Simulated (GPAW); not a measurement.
# What local fields do to BeTe

BeTe in the cubic space group F4̄3m; a = 5.626 Å. GPAW computed the response with LDA, in the random-phase approximation with local fields, on a mesh of 16 × 16 × 16 k-points, with Lorentzian lines of 0.20 eV full width, widened afterwards by a Gaussian of 0.29 eV to dampen the ripples of the k-mesh.

An outer field makes the electrons answer unevenly within the cell, and that unevenness acts back on them. Leaving it out gives the dashed curve.

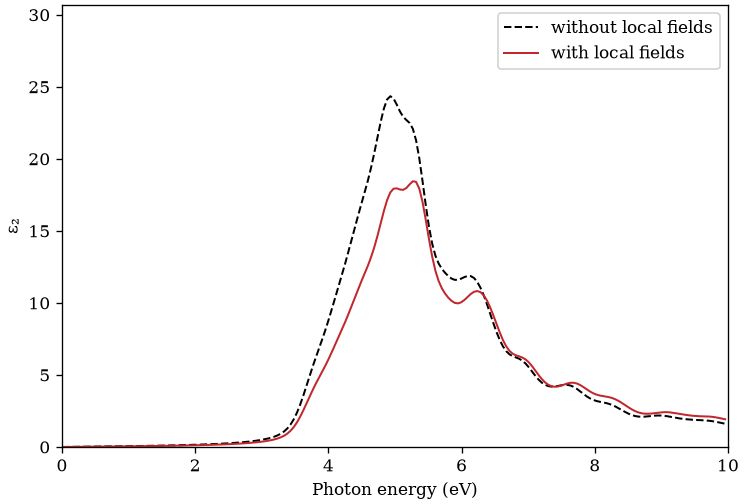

Local fields take the electrons' dielectric constant ε∞ from 7.86 to 6.79, a change of −13.6 %. Below 6.3 eV they shrink the area under ε₂ by 22 %; above it ε₂ grows, so strength moves to higher energies.

Small bumps, above all near the onset, can be left over from the k-mesh. The attraction between electron and hole is left out; it would move strength to lower energies. The smallest gap of all, 1.88 eV on the mesh, is indirect; the weak absorption that sets in there needs phonons and is missing here. LDA as a rule gives too small gaps, so direct absorption probably starts at a higher energy in the real crystal. Spin–orbit coupling, sizeable for Te, isn't included.

Measured cost of this study's runs, whether or not they are used above (GPAW, LDA, BeTe, 2 atoms, cutoff 450 eV), all on 1 thread of Arm Neoverse V1, shared host:

| run | k-mesh | local-field cutoff | wall time |
| --- | --- | --- | --- |
| SCF | 7×7×7 | – | 3.2 s |
| states at fixed density | 16×16×16 | – | 81 s |
| dielectric function | 16×16×16 | 60 eV | 6.5 s |

Each time is that of one step. Some steps read the files of earlier runs, which need not all be listed here.
